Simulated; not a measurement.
# LaAuSb: projected density of states

LaAuSb (space group P6₃/mmc, No. 194), with a = 4.638 Å and c = 16.831 Å. A PBE calculation by the program (a plane-wave cutoff of 420 eV and 12 × 12 × 2 k-points); the density of states was taken on 12 × 12 × 4 k-points. Zero is the Fermi level.

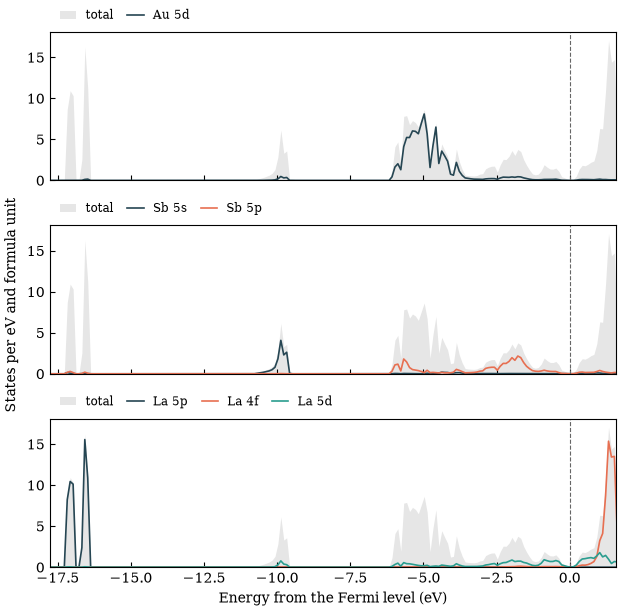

At the Fermi level the density of states is 0.070 states per eV and formula unit, a mix of La 5d (48 %), Sb 5p (14 %) and La 4f (12 %). That is read off the smoothed curve; the run's unsmoothed value, 0.046, hangs more on the mesh. So few states mark a semimetal, or a semiconductor whose gap PBE closes. Between −6.1 and −0.2 eV lie 9.4 filled Au 5d states per atom, on average at −4.8 eV.

PBE puts filled localised shells such as Au 5d too close to the Fermi level. Empty 4f states come out too low at this level. Spin–orbit coupling is left out; it splits the Au 5d level in two, over 1 eV apart.

Measured cost: 4.4 min on 4 threads of Arm Neoverse N1, shared host (SCF, bands and DOS, PBE, LaSbAu, 12 atoms, k-mesh 12×12×2, cutoff 420 eV, dense mesh 12×12×4).
